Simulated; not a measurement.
## Cost against accuracy in the optics of GeBr2 (model structure)

Settings are changed, step by step, from a base run on GeBr2 (model structure). The cell was made here by substitution or stacking, whether or not such a phase is known.

Method: DFT, PBE, plane-wave PAW, default files, scalar-relativistic, independent-particle optical response without local fields.

## Step 1: Starting point

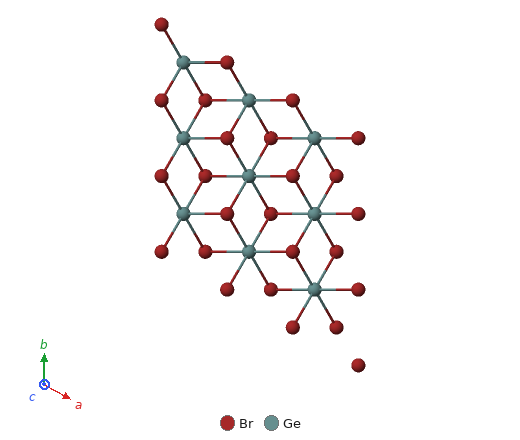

Start, viewed from above; bromine red, germanium teal. 3×3×1 cells are drawn. Bonds to atoms that aren't drawn are left out. Some periodic images of atoms are drawn too.

The cell holds 3 atoms: 2 Br and 1 Ge. Its edges and angles: a = 3.775 Å, b = 3.775 Å, c = 30.007 Å, α = 90.0°, β = 90.0°, γ = 120.0°. All I replaced by Br in a single layer of GeI2. Vacuum lies along c. The height across the vacuum is the one that the program set for its solve, not the one typed.

## Step 2: Relaxation

The structure was built or cut out here, so it is relaxed before any spectrum is computed.

This step: DFT, PBE, plane-wave PAW, default files, scalar-relativistic, relaxation.

Contents of input.yaml:

```yaml
crystal:
  lattice:
    - [3.77511055, 0.0, 0.0]
    - [-1.88755528, 3.26934164, 0.0]
    - [0.0, 0.0, 19.395]
  atoms:
    - { symbol: Br, position: [0.0, 0.0, 0.58000178] }
    - { symbol: Br, position: [0.66666667, 0.33333333, 0.41999822] }
    - { symbol: Ge, position: [0.33333333, 0.66666667, 0.5] }
  periodic: [true, true, false]
kpoints:
  mp_grid: { grid: [8, 8, 1] }
scf:
  occupations: { method: fermi_dirac, width: 0.05 }
hamiltonian:
  xc: pbe
  pseudopotentials: { kind: paw }
output:
  forces: true
  stress: true
relax:
  f_tol: 0.02
  max_steps: 50
  cell: {}
```

Started as:

```console
$ dft run input.yaml --threads 4 --pin off --max-ram 8192MiB --backend cpu --events-out ev --progress --plain --runs-dir out
```

Numbers of over 12 decimals in the logs are rounded to 6 here.

The program printed:

```text
[...]
F+E_penalty+E_count = -9863.08851215 eV   max|allowed force component| = 1.283e-3 eV/Å   (the final SCF, on the basis selected at the relaxed cell)
  cell:  # Å, volume = 429.9949 Å³
    - [4.067789, 3.110556531928945e-9, 0]
    - [-2.033894, 3.522808, 0]
    - [0, 0, 30.006538]
  atoms:
    - { symbol: Br, position: [1.1693773385475203e-18, 3.1333371290346343e-19, 0.376734] }
    - { symbol: Br, position: [0.666667, 0.333333, 0.269625] }
    - { symbol: Ge, position: [0.333333, 0.666667, 0.323180] }
[key lines of the parts left out:]
SCF converged after 7 iterations
Free energy (F): -9863.088512 eV
Fermi energy:    -5.368137 eV
P = ½ c Tr σ = 0.0022 N/m
```

The job ended after 8.1 s (4 threads of Intel Xeon Platinum 8375C at 2.90GHz (Ice Lake), shared host; peak memory 0.78 GiB).

With the open boundary the program solves in a cell lengthened to 30.0 Å along the normal; volumes below are of that cell.

Relaxation path:

```csv
step,energy less that of the first step (eV),largest force component (eV/Å),volume (Å³)
1,0.0000,1.1963,370.34
2,-0.2891,0.1419,382.76
3,-0.3612,0.0382,403.66
4,-0.3875,0.0037,425.35
5,-0.3880,0.0019,428.81
6*,-0.3900,0.0018,428.81
7,-0.3900,0.0013,429.99
8*,-0.3900,0.0013,429.99
```

Relaxation steps marked * repeat the geometry before them on a plane-wave basis chosen anew for their cell, so energy and pressure can jump there.

The run keeps the 12 symmetry operations that it works with, so distortions that break them were not tested.

```csv
cell as run,before,after,change
a (Å),3.775,4.068,+7.8 %
b (Å),3.775,4.068,+7.8 %
```

The atoms that moved most (Å, along periodic axes as changes of fractional coordinates times the final cell, across vacuum about the mean position):

```csv
atom,dx,dy,dz,length
Br2,0.000,0.000,-0.055,0.055
Br1,0.000,0.000,0.055,0.055
```

The relaxed structure:

```
Br Ge
1.0
     4.06779    0.00000    0.00000
    -2.03389    3.52281    0.00000
     0.00000    0.00000   30.00654
Br Ge
2 1
Direct
  0.00000 0.00000 0.37673
  0.66667 0.33333 0.26962
  0.33333 0.66667 0.32318
```

The relaxation ends with a largest force component of 0.0013 eV/Å.

## Step 3: Spectrum

With the density converged, the vertical transitions are summed over the zone.

This step: DFT, PBE, plane-wave PAW, default files, scalar-relativistic, independent-particle optical response without local fields.

Contents of input.yaml:

```yaml
crystal:
  lattice:
    - [4.0677888215, 3.1e-09, 0.0]
    - [-2.0338944134, 3.5228084551, 0.0]
    - [0.0, 0.0, 18.21]
  atoms:
    - { symbol: Br, position: [0.0, 0.0, 0.5882480011] }
    - { symbol: Br, position: [0.6666666667, 0.3333333333, 0.4117519989] }
    - { symbol: Ge, position: [0.3333333333, 0.6666666667, 0.5] }
kpoints:
  mp_grid: { grid: [8, 8, 1] }
scf:
  occupations: { method: fixed }
hamiltonian:
  xc: pbe
  pseudopotentials: { kind: paw }
output:
  optics:
    e_range: [0, 15]
    de: 0.05
    sigma: 0.1
    nscf_kmesh: { grid: [15, 15, 1] }
    bands: { spectra_wanted_up_to: 15 }
```

The program printed:

```text
[...]
Crystal: 3 atoms, lattice volume = 260.950 Å³
Basis set: ecut = 420 eV, 5125 PW (Γ)
Bands: 18, of which v1, the nominal top of the filled ones, is band 14 counted from 1 (13 counted from 0)
[...]
k-points: 10 of 64
[...]
SCF 1 converged in 9 iterations: F = -9863.088808 eV  dr2 = 5.74e-13
[...]
SCF converged after 9 iterations
Free energy (F): -9863.088808 eV
[...]
Fermi energy:    -3.217374 eV
[...]
(head of the table of spectra)
# eps_inf(xx yy zz) = 3.041260 3.041260 2.705861
# eps_inf_bands = all
# eps_inf_summed_bands(xx yy zz) = 3.027544 3.027544 2.692060
# eps_inf_completed(xx yy zz) = 3.041260 3.041260 2.705861
# k_sum = mesh_cells
# eps2_relative_error = 0.0006
# eps_inf_relative_error = 0.0038
# f_sum_n_eff(xx yy zz) = 17.093691 17.093691 17.082374 of n_electrons = 28.000000
# f_sum_n_eff_momentum_only(xx yy zz) = 17.094830 17.094830 17.097298
# n_bands = 62
# n_bands_set_by = photon_energy
# valid_up_to_ev = 20.722614
# evaluated_top_ev = 46.900000
# all_electron_strengths = true
# band_completion = completed
# lanczos_steps = 8
# wanted_up_to_ev = 15.000000
# change_inside_cells = 0.0008 (estimated)
```

The job ended after 14 s (4 threads; peak memory 1.4 GiB).

Read-outs, printed or worked out from the files:

* static polarisability along x: 2.958 Å
* onset (0.5 % absorbance, or the direct gap if higher): 2.917 eV
* strongest absorbance peak: 4.638 eV
* peak absorbance: 21.18 %
* least direct gap on the mesh: 2.850 eV
* bands summed: 62
* spectra valid up to: 20.72 eV
* program's estimate of the k-sum error in Im epsilon: 0.06 %
* electrons in the f-sum: 17.09

The absorbance of the free sheet, E ∥ x or y has structure finer than the step of the table below, so its rows give means over 0.5 eV, whole bins alone (the curve runs from 0 to 15 eV). Peaks (eV: height): 4.65: 21.2, 5.55: 15.4, 9.00: 14.0, 9.40: 12.3.

Absorbance of the free sheet, E ∥ x or y against photon energy; means over each step:

```csv
photon energy (eV),"absorbance of the free sheet, E ∥ x or y (%)"
2.5,4.6e-4
3.0,1.31
3.5,7.28
4.0,16.5
4.5,19.6
5.0,13.1
5.5,13.1
6.0,9.05
6.5,1.50
7.0,2.30
7.5,3.82
8.0,3.08
8.5,4.31
9.0,10.9
9.5,10.8
10.0,9.53
10.5,7.43
11.0,7.00
11.5,7.07
12.0,7.30
12.5,5.53
13.0,5.15
13.5,4.20
14.0,4.86
14.5,4.25
```

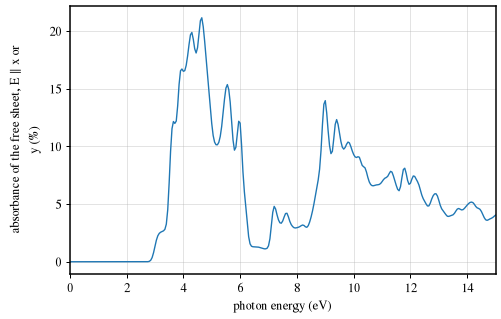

Absorbance of the free sheet, E ∥ x or y, plotted against photon energy.

## Step 4: Functional LDA

Another local or semilocal functional on the same cell shows how much of the result is the choice of functional.

This step: DFT, LDA, plane-wave PAW, default files, scalar-relativistic, independent-particle optical response without local fields.

input.yaml: that of step 3 with these lines changed.

```diff
@@ -14,3 +14,3 @@
 hamiltonian:
-  xc: pbe
+  xc: lda
   pseudopotentials: { kind: paw }
```

The program printed:

```text
[...]
Crystal: 3 atoms, lattice volume = 260.950 Å³
Basis set: ecut = 420 eV, 5125 PW (Γ)
Bands: 18, of which v1, the nominal top of the filled ones, is band 14 counted from 1 (13 counted from 0)
[...]
k-points: 10 of 64
[...]
SCF 1 converged in 9 iterations: F = -9604.842854 eV  dr2 = 2.14e-12
[...]
SCF converged after 9 iterations
Free energy (F): -9604.842854 eV
[...]
Fermi energy:    -3.483839 eV
[...]
(head of the table of spectra)
# eps_inf(xx yy zz) = 3.143096 3.143096 2.757907
# eps_inf_bands = all
# eps_inf_summed_bands(xx yy zz) = 3.129502 3.129502 2.744233
# eps_inf_completed(xx yy zz) = 3.143096 3.143096 2.757907
# k_sum = mesh_cells
# eps2_relative_error = 0.0007
# eps_inf_relative_error = 0.0039
# f_sum_n_eff(xx yy zz) = 17.075353 17.075353 17.070045 of n_electrons = 28.000000
# f_sum_n_eff_momentum_only(xx yy zz) = 17.084129 17.084129 17.097567
# n_bands = 62
# n_bands_set_by = photon_energy
# valid_up_to_ev = 20.899081
# evaluated_top_ev = 47.050000
# all_electron_strengths = true
# band_completion = completed
# lanczos_steps = 7
# wanted_up_to_ev = 15.000000
# change_inside_cells = 0.0008 (estimated)
```

Run time: 16 s. Hardware: 4 threads; peak memory 1.3 GiB.

Read-outs, printed or worked out from the files:

| Quantity | Value |
| --- | --- |
| static polarisability along x | 3.106 Å |
| onset (0.5 % absorbance, or the direct gap if higher) | 2.810 eV |
| strongest absorbance peak | 4.480 eV |
| peak absorbance | 21.39 % |
| least direct gap on the mesh | 2.728 eV |
| spectra valid up to | 20.90 eV |
| program's estimate of the k-sum error in Im epsilon | 0.07 % |
| electrons in the f-sum | 17.08 |

The absorbance of the free sheet has structure finer than the step of the table below, so its rows give means over 1 eV, whole bins alone (the curve runs from 0 to 15 eV). Peaks (eV: height): base run 4.7: 21.2, 5.5: 15.4, 9.0: 14.0, 9.4: 12.3; functional LDA 4.5: 21.3, 5.5: 14.9, 7.1: 5.60, 8.8: 15.0.

The runs together. Absorbance of the free sheet against photon energy; means over each step:

```csv
photon energy (eV),base run (%),functional LDA (%)
2,0,0
3,1.55,2.59
4,15.7,17.1
5,14.7,14.0
6,8.42,6.95
7,2.39,2.82
8,3.33,3.44
9,9.67,10.7
10,9.33,8.58
11,7.05,7.01
12,6.84,6.35
13,4.83,4.61
14,4.70,4.46
```

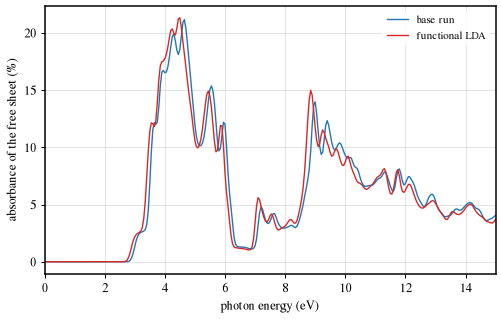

Absorbance of the free sheet against photon energy.

The static polarisability goes from 2.96 to 3.11 Å, the least direct gap goes from 2.85 to 2.73 eV, the onset goes from 2.92 to 2.81 eV and the strongest peak goes from 4.64 to 4.48 eV, at about the same cost.

## Step 5: Summary of results

```yaml
static_polarisability_along_x: 2.96 Å
onset_0p5_absorbance_or_the_direct_gap_if_higher: 2.92 eV
strongest_absorbance_peak: 4.64 eV
peak_absorbance: 21.2 %
```

The static polarisability moves in “functional LDA” (+5 %). In the base run the highest peak of the absorbance is 21.2 % of normally incident light, at 4.64 eV (E ∥ x, up to 15 eV). Excitons and phonon-assisted transitions are missing, and so are local fields; PBE gaps are as a rule too small, which pulls the onset down and the polarisability up. In the base run ε includes the program's bounded estimate of what the bands above those summed add. In the base run the cell is 18.2 Å high, and the in-plane polarisability is (ε − 1) times that height over 4π; a run in another cell uses its own height.

[Logs are printed without paths, hosts, clocks, repeated set-up lines and the standing remarks that a program may print on its own settings, such as how far it seeks lower states.]

[Hosts, paths, dates, database ids (printed as entryN), source tags and the programs' standing remarks are cut or masked in the printed files.]
